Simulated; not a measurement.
# Angle-resolved view of monolayer TbCl, part 3 of 4

Aim: the bands that angle-resolved photoemission would see on monolayer TbCl, and the vacuum level. Spin–orbit coupling is left out of the bands unless a step names it.

DFT, LDA+U, plane-wave PAW, default files, scalar-relativistic.

So far. Step 2 (The crystal that the slab is cut from): This run is spin-polarised, with a net moment of 13.62 μB a cell. At the Fermi level the DOS is 2.23 states/eV a cell, and on the broadened curves Tb 5d holds 74 % of the total there.

In doubt: a part-filled 4f shell, where there is one, can sit in one of many states, so energies may not be the lowest and differences between runs may mislead; derivatives with an open 4f shell can jump between states, which bears on forces and vibrations.

**4. Layer-resolved bands, DOS and potential**

The main run: bands along the zone's path, the projected DOS and the planar potential.

input.yaml reads:

```yaml
crystal:
  lattice:
    - [3.7700199867, -3.0e-10, 0.0]
    - [-1.8850099931, 3.2649330814, 0.0]
    - [0.0, 0.0, 21.2916793481]
  atoms:
    - { symbol: Cl, position: [0.3333333333, 0.6666666667, 0.6399559092] }
    - { symbol: Tb, position: [0.0, 0.0, 0.562715096], spin: 6.0 }
    - { symbol: Tb, position: [0.6666666667, 0.3333333333, 0.4372799165], spin: 6.0 }
    - { symbol: Cl, position: [0.3333333333, 0.6666666667, 0.3600490782] }
magnetization:
  spin_polarized: true
kpoints:
  mp_grid: { grid: [12, 12, 1] }
scf:
  occupations: { method: fermi_dirac, width: 0.05 }
  n_extra_bands: 8
hamiltonian:
  xc: lda
  pseudopotentials: { kind: paw }
  hubbard: [{ species: Tb, l: f, u_eff: 6 }]
output:
  forces: true
  write_potential: true
  volumetric_format: []
  efg: { contact_densities: true }
  dos:
    projected: true
    de: 0.05
    e_range: [-30, 12]
    method: { smearing: { sigma: 0.15, scheme: gaussian } }
  eigenstates:
    kpoints:
      - [0.33333333, 0.33333333, 0.0]
      - [0.31666667, 0.31666667, 0.0]
      - [0.3, 0.3, 0.0]
      - [0.28333333, 0.28333333, 0.0]
      - [0.26666667, 0.26666667, 0.0]
      - [0.25, 0.25, 0.0]
      # [... 40 more points ...]
      - [0.36666667, 0.26666667, 0.0]
      - [0.35, 0.3, 0.0]
    e_range: [-8.0, 4.0]
    unfold:
      supercell_matrix: [[1, 0, 0], [0, 1, 0], [0, 0, 1]]
      layers:
        axis: 3
        edges: [0.172182, 0.430619, 0.569386, 0.570573, 0.827823]
```

The run is started by

```sh
$ dft run input.yaml --threads 4 --pin off --max-ram 12288MiB --backend cpu --events-out ev --progress --plain --runs-dir out
```

Numbers of over 12 decimals in the logs are rounded to 6 here.

Output:

```text
Warning: the atoms were moved onto the symmetric positions of the space group found under crystal.symmetry.tolerance 1.0e-5 (fractional; no operation is sought that the atoms, as they stand in a round, miss by more than twice it, and no atom is moved by as much as it), and the run uses the moved positions. Before a round's move an operation carried an atom to 1.06e-4 Å from where it should land, the largest such dist [...]
[...]
Crystal: 4 atoms, lattice volume = 262.076 Å³
Basis set: ecut = 420 eV, 5147 PW (Γ)
Bands: 40, of which v1, the nominal top of the filled ones, is band 26 counted from 1 (25 counted from 0)
Symmetry: 12 space group operations
[...]
k-points: 19 of 144
[...]
SCF iter   1: F=—  HF=-21559.032532 eV  |F-HF|=—  |Δ(HF+E_count)|=         —  Δρ=4.12e-2 (↑1.29e-2 ↓4.12e-2)  dr2=4.63e0  dr2_m=1.27e0  M=13.341 μB ∫|m|=13.342 μB  β_m=0.30  ethr=3.10e-3  ⟨swp⟩=6.6  Hψ=6503  notcnv=0  defer=49
[...]
SCF iter   7: F=—  HF=-21560.059397 eV  |F-HF|=—  |Δ(HF+E_count)|=   6.63e-5  Δρ=4.44e-5 (↑4.44e-5 ↓3.98e-5)  dr2=1.78e-5  dr2_m=2.51e-7  M=13.730 μB ∫|m|=13.762 μB  β_m=0.86  ethr=8.14e-7  ⟨swp⟩=2.1  Hψ=2390  notcnv=0
Bands: 34, of which v1, the nominal top of the filled ones, is band 26 counted from 1 (25 counted from 0)
Symmetry: 2 space group operations
k-points: 43 of 144 (time reversal used)
[...]
SCF iter   1: F=—  HF=-21560.069182 eV  |F-HF|=—  |Δ(HF+E_count)|=         —  Δρ=1.14e-2 (↑7.32e-5 ↓1.14e-2)  dr2=5.39e-2  dr2_m=7.83e-2  M=13.726 μB ∫|m|=13.756 μB  ethr=1.92e-6  ⟨swp⟩=9.9  Hψ=20313  notcnv=0
[...]
SCF iter  10: F=-21560.079800 eV  HF=-21560.079800 eV  |F-HF|=3.10e-9  |Δ(HF+E_count)|=   4.21e-9  Δρ=6.52e-7 (↑2.25e-7 ↓6.52e-7)  dr2=2.46e-10  dr2_m=3.96e-10  M=13.726 μB ∫|m|=13.762 μB  ethr=1.08e-12  ⟨swp⟩=6.4  Hψ=18589  notcnv=0
SCF 1 converged in 10 iterations: F = -21560.079800 eV  dr2 = 2.46e-10
[...]
SCF converged after 17 iterations (7 of them in the search for the orbital order of the open f shells)
an eigenvalue changed by more than its tolerance at an iteration that met the thresholds in force, so the SCF went on 1 time: the last check found none over its tolerance
Magnetization: 13.7260 μB (32.8630 up, 19.1370 down)
Absolute magnetization: 13.7620 μB (∫|ρ↑−ρ↓|, with the PAW one-centre terms)
[...]
Per-site moments (μB) at R_I (Å): [(0.00244625, 1.125301), (6.238181, 1.125301), (6.238181, 1.125301), (0.00244625, 1.125301)]
Free energy (F): -21560.079800 eV
[...]
Internal energy: -21560.062145 eV  (E = F + TS)
E sigma→0 (E₀):  -21560.070973 eV
Entropy (-TS):   -0.017655 eV (-4.414 meV/atom)
Fermi energy:    1.428008 eV
[...]
--- Forces (eV/Å), atoms counted from 1 ---
  atom   1  Cl    -0.00246403    -0.01439307     0.06125237
  atom   2  Tb     0.00246618     0.03234292     0.03413197
  atom   3  Tb     0.00246618    -0.03234292    -0.03413197
  atom   4  Cl    -0.00246403     0.01439307    -0.06125237
  max |Σ_I F_I| component: 4.29e-6 eV/Å
[...]
atom   1  Cl V_zz =    -1.346875   η = 0.0114   by run symmetry: allowed
[...]
atom   2  Tb V_zz =    -5.763973   η = 0.0309   by run symmetry: allowed
[...]
atom   3  Tb V_zz =    -5.763973   η = 0.0309   by run symmetry: allowed
[...]
atom   4  Cl V_zz =    -1.346875   η = 0.0114   by run symmetry: allowed
[...]
--- Band table (eV; the first three rows and the last of 86) ---
  k-point 0 ↑: bands = [... 22 lower, -6.6227, -6.6205, -4.6537, -4.3641, -3.3082, -3.2961, -3.2391, -3.2281, ... 4 higher]
  k-point 1 ↑: bands = [... 22 lower, -6.6263, -6.6217, -4.5798, -4.3117, -3.4319, -3.4087, -3.3112, -3.2418, ... 4 higher]
  k-point 2 ↑: bands = [... 22 lower, -6.6340, -6.6266, -4.3905, -4.1838, -3.8112, -3.7035, -3.3534, -3.2843, ... 4 higher]
  k-point 42 ↓: bands = [... 22 lower, 2.7826, 2.7903, 2.8108, 2.8496, 2.8596, 3.0305, 3.0306, 3.0833, ... 4 higher]
Occupation matrices written to <dir>
```

Wall time 76 s (4 threads of Arm Neoverse V1, shared host); peak memory 1.1 GiB; 4.8 min of CPU time.

This step gave:

```
free energy                                    : -21560.0798 eV
energy at zero smearing                        : -21560.0710 eV
smearing term TS                               : 0.01766 eV
Fermi energy                                   : 1.428 eV
magnetization                                  : 13.73 μB
site moments                                   : 0.002446, 6.238, 6.238, 0.002446 μB
symmetry operations                            : 2
share of occupied states in no projected shell : 0.0048 of the occupied states in the window
DOS at the Fermi level                         : 2.163 states/eV/cell
work function, upper face                      : 4.360 eV
work function, lower face                      : 4.360 eV
```

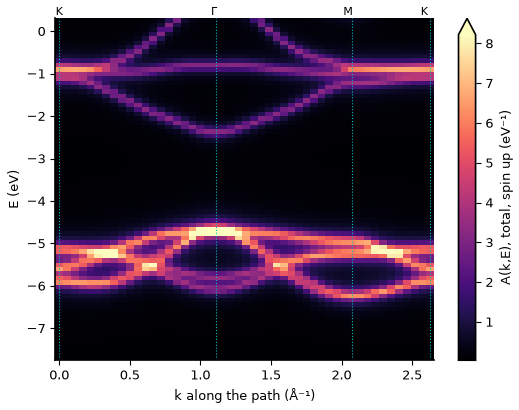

A(k,E), total, spin up over k along the path and E. Zero: Fermi level.

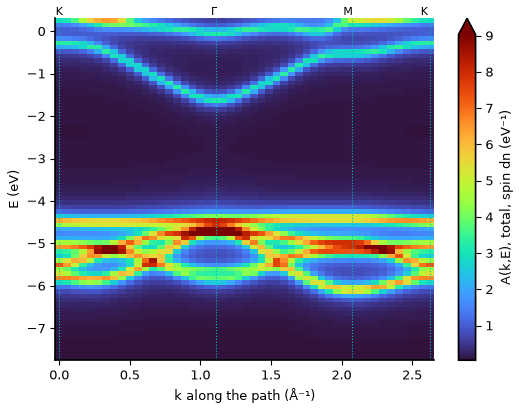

A(k,E), total, spin dn over k along the path and E. Zero: Fermi level.

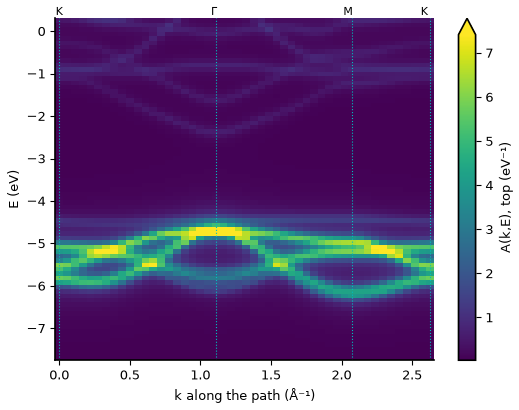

A(k,E), top over k along the path and E. Zero: Fermi level.

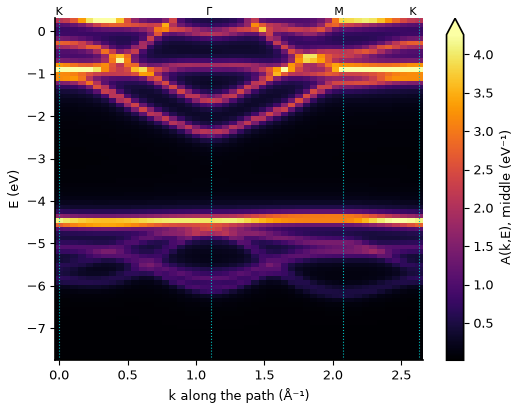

A(k,E), middle over k along the path and E. Zero: Fermi level.

Peaks of A(k,E) at the labelled points: for each region the eleven nearest the zero at most, each over 6 % of that point's highest, and the highest may be left out; weight and spread sum the levels within three half widths or 0.3 eV, so near peaks share levels. Peaks of the spectral function, the first 40 of 59 rows:

```
point  weight on  E (eV)  A (1/eV)  weight near the peak  rms spread of levels (eV)
    K      total   -5.82     12.15                     6                      0.131
    K      total   -5.54     13.06                     6                      0.127
    K      total    -5.1     11.98                     4                      0.043
    K      total   -4.48     6.883                     2                      0.004
    K      total   -1.08     4.512                     3                      0.104
    K      total   -0.88      7.07                     3                      0.104
    K      total    -0.3     3.689                     1                          0
    K        top   -5.82     5.729                 2.851                      0.131
    K        top   -5.54     6.202                 2.861                      0.126
    K        top    -5.1     5.448                 1.832                      0.043
    K        top   -4.48      1.18                 0.296                      0.004
    K        top   -0.88     0.951                 0.388                      0.101
    K        top    -0.3     0.416                 0.107                          0
    K     middle   -5.08     1.037                 0.321                      0.043
    K     middle   -4.48     4.361                 1.358                      0.004
    K     middle   -1.08     3.354                 2.196                      0.105
    K     middle   -0.88     5.093                 2.196                      0.105
    K     middle    -0.3     2.828                 0.779                          0
    Γ      total   -6.06     4.364                     3                      0.125
    Γ      total   -5.82     7.269                     4                      0.159
    Γ      total    -4.7     24.29                    10                        0.1
    Γ      total   -2.38     3.354                     1                          0
    Γ      total   -1.62     3.392                     1                          0
    Γ      total   -0.82     3.414                     1                          0
    Γ      total   -0.04     3.522                     1                          0
    Γ        top   -6.06     1.696                 1.219                      0.123
    Γ        top   -5.82     3.066                  1.67                      0.157
    Γ        top    -4.7     10.85                 4.047                      0.076
    Γ        top   -0.82     0.736                 0.218                          0
    Γ     middle   -6.08     0.957                 0.545                       0.13
    Γ     middle   -5.82     1.094                 0.636                       0.16
    Γ     middle    -4.7     2.502                 1.835                       0.12
    Γ     middle   -4.46     3.986                 1.835                       0.12
    Γ     middle   -2.38     2.112                 0.639                          0
    Γ     middle   -1.62      2.29                 0.684                          0
    Γ     middle   -0.82     1.902                 0.554                          0
    Γ     middle   -0.04      2.18                 0.619                          0
    M      total   -6.12     9.086                     4                      0.068
    M      total   -5.18     13.41                     8                       0.12
    M      total      -5     14.28                     8                       0.12
```

The DOS has structure finer than the step of the table below, so its rows give means over 2 eV, whole bins alone (the curve runs from -26.1 to 0.025 eV). Peaks (eV: height): total -23.8: 11.6, -16.6: 11.1, -9.1: 32.0, -5.2: 13.7; Tb 4f -9.1: 31.8, -8.1: 7.17, -4.5: 5.65; Cl 3p -5.2: 11.5; Tb 5d -16.6: 1.00, -5.2: 1.26, -0.9: 3.82; Tb 6s -16.7: 0.414, -5.9: 0.395, -5.3: 0.325, -0.9: 0.434.

* holds the states left over by the projection beside any projected weight of its own. The DOS by E, zero at the Fermi level; means over each step; 7 of 8 lines; values in states/eV/cell:

```
E (eV)   total    Tb 4f    Cl 3p    Tb 5d    Tb 6s  Tb 6p*    Cl 3s
   -24    3.00   9.3e-4   0.0140   0.0269  0.00883       0   0.0122
   -22    3.00   6.5e-4   0.0189   0.0339   0.0121       0   0.0261
   -20       0        0        0        0        0       0        0
   -18  0.0138   7.5e-5   1.3e-5   5.7e-4  0.00137  2.9e-4   0.0115
   -16    1.99  0.00891  0.00131    0.169   0.0730  0.0574     1.68
   -14       0        0        0        0        0       0        0
   -12       0        0        0        0        0       0        0
   -10    4.01     3.98  0.00554  0.00126   6.4e-4  0.0173  0.00387
    -8    2.99     2.97  0.00445   8.3e-4   4.0e-4  0.0115  0.00210
    -6    4.71   0.0942     3.83    0.523    0.178  0.0542   0.0322
    -4    2.29    0.935     1.19    0.145  0.00930  0.0117  0.00306
    -2   0.778  0.00204    0.119    0.418    0.196  0.0342  0.00838
```

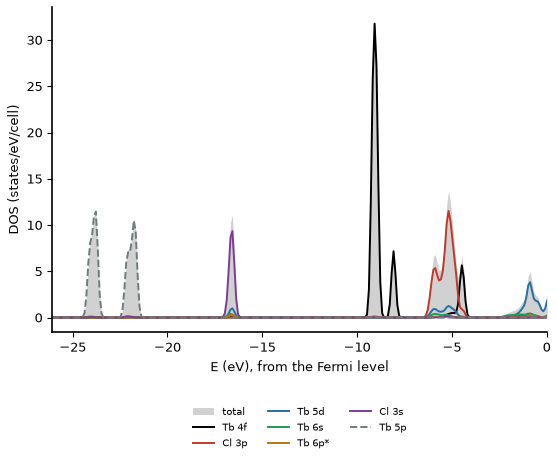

DOS against E.

Simulated valence spectra by photon energy, shown to 13 eV, since a deeper line would dwarf them at some energies; the 100 % can be that line's tail at the edge; this run's widths, added to any smearing of the DOS itself: Gaussian 0.1 eV, Lorentzian 0.2 eV plus 0.08 an eV of depth. Table of intensity by binding energy, zero at the Fermi level; values in % of the maximum within 13 eV:

```
binding energy (eV)  21.2 eV  100 eV  1486.7 eV  8047.8 eV
                  0     11.0    1.10       2.30       13.1
                  2     6.90    1.57       1.99       11.0
                  4     13.6    10.9       10.5       16.2
                  6     53.2    12.4       10.8       31.9
                  8     5.18    35.3       35.3       37.9
                 10     2.45    23.0       23.1       27.0
                 12        -    3.01       3.30       10.3
```

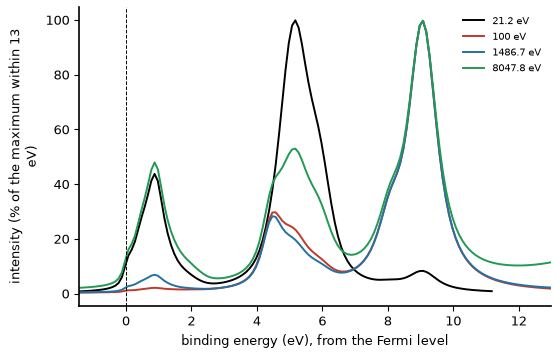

Intensity, plotted against binding energy.

Maxima picked by a test of local sharpness, so broad peaks and shoulders can be missing; peaks within 0.45 eV of a curve's cut are left out. Valence peaks, by row:

```
photon energy (eV)  binding energy (eV)  height (% of the maximum within 13 eV)  main shell  its share (%)
              21.2                 9.05                                   8.369       Tb 4f          81.29
              21.2                 5.15                                     100       Cl 3p          88.18
              21.2                  0.9                                   43.83       Tb 5d          87.87
               100                 9.05                                     100       Tb 4f          99.71
               100                  4.5                                   29.98       Tb 4f          80.59
              1487                23.75                                   15.26       Tb 5p           97.8
              1487                   22                                   16.17       Tb 5p          97.04
              1487                 16.6                                   7.958       Cl 3s          79.65
              1487                 9.05                                     100       Tb 4f          99.57
              1487                  4.5                                   28.56       Tb 4f           84.5
              1487                  0.9                                   6.933       Tb 5d           76.6
              8048                23.75                                   347.9       Tb 5p          99.39
              8048                   22                                     367       Tb 5p           99.1
              8048                16.65                                   92.76       Cl 3s          77.88
              8048                 9.05                                     100       Tb 4f          94.63
              8048                 5.15                                   53.15       Cl 3p          49.26
              8048                  0.9                                   48.04       Tb 5d          76.62
```

The planar mean, electrostatic potential oscillates, so the rows of the table below give means over windows of 2 Å about each position, cut where the curve ends. Its maxima inside the range that stand out by 2 % of the span (Å: eV): 8.3: -4.88, 10.6: 0.494, 13.0: -4.88. Its minima: 7.8: -6.84, 9.3: -13.6, 12.0: -13.6, 13.5: -6.84.

From the Fermi level. The planar mean, electrostatic potential by z; means over each step:

```
z (Å)  planar mean, electrostatic potential (eV)
    0                                       4.36
    2                                       4.36
    4                                       4.36
    6                                       3.73
    8                                      -5.99
   10                                      -6.19
   12                                      -8.90
   14                                      -2.26
   16                                       4.30
   18                                       4.36
   20                                       4.36
```

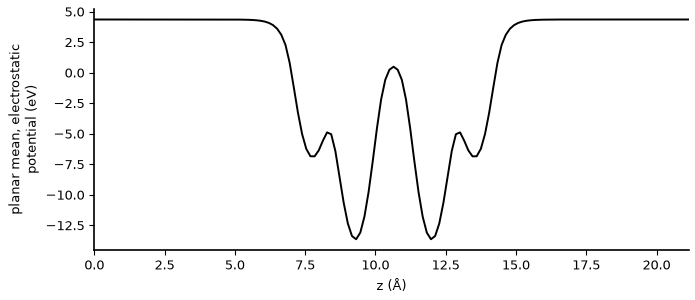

Planar mean, electrostatic potential against z.

The intensity has structure finer than the step of the table below, so its rows give means over 2.5 eV, whole bins alone (the curve runs from -26.1 to 1.43 eV). Peaks (eV: height): Cl K-beta -5.17: 99.8; Cl K-beta, E along x -5.08: 92.0; Cl K-beta, E along y -5.17: 90.1; Cl K-beta, E along z -5.28: 119; Cl L2,3 -16.57: 99.7.

Shapes are the site's partial DOS without matrix elements, which overweights lines from ligand s bands. Table of intensity by emission energy less the core level's binding energy, zero at the Fermi level; means over each step; values in % of the unpolarised maximum:

```
emission energy less the core level's binding energy (eV)  Cl K-beta  Cl K-beta, E along x  Cl K-beta, E along y  Cl K-beta, E along z  Cl L2,3
                                                    -22.5      0.391                 0.387                 0.387                 0.400     2.63
                                                    -20.0      0.292                 0.294                 0.294                 0.287     5.48
                                                    -17.5      0.316                 0.312                 0.312                 0.325     51.4
                                                    -15.0      0.465                 0.464                 0.464                 0.466     26.2
                                                    -12.5      0.837                 0.845                 0.845                 0.821     3.40
                                                    -10.0       2.13                  2.18                  2.17                  2.04     1.49
                                                     -7.5       13.9                  15.0                  15.1                  11.7    0.904
                                                     -5.0       65.5                  64.5                  64.3                  67.8     2.08
                                                     -2.5       8.20                  7.93                  8.07                  8.60    0.691
                                                      0.0       3.62                  3.23                  3.25                  4.33    0.728
```

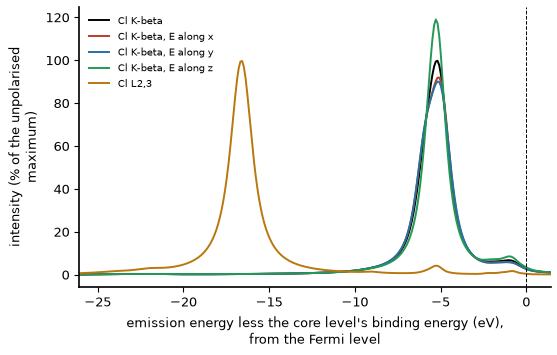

Intensity against emission energy less the core level's binding energy.

Sums over each group's atoms; left-over states aren't shared out by site. Site centres, by row:

```
       group  element  shell  occupied states  centre of occupied part (eV)  centre up to the window's top (eV)
     layer 1       Cl     3s            1.782                        -16.36                              -16.36
     layer 1       Cl     3p            5.279                        -5.267                              -5.254
     layer 2       Tb     6s            0.585                        -5.405                              -5.264
     layer 2       Tb     5p            5.841                         -22.9                               -22.9
     layer 2       Tb     5d            2.276                        -3.942                              -3.723
     layer 2       Tb     4f            8.005                        -8.364                              -8.356
     layer 3       Tb     6s            0.585                        -5.405                              -5.264
     layer 3       Tb     5p            5.841                         -22.9                               -22.9
     layer 3       Tb     5d            2.276                        -3.942                              -3.723
     layer 3       Tb     4f            8.005                        -8.364                              -8.356
other layers       Cl     3s            1.782                        -16.36                              -16.36
other layers       Cl     3p            5.279                        -5.267                              -5.254
```

(Part 3 of 4 ends here.)

[Logs are printed without paths, hosts, clocks, repeated set-up lines and the standing remarks that a program may print on its own settings, such as how far it seeks lower states.]

[Hosts, paths, dates, database ids (printed as entryN), source tags and the programs' standing remarks are cut or masked in the printed files.]

[Maps of the electrostatic potential energy from the program leave out the sawtooth potential of an applied field or a dipole correction, so their vacuum need not be flat; work functions include it.]
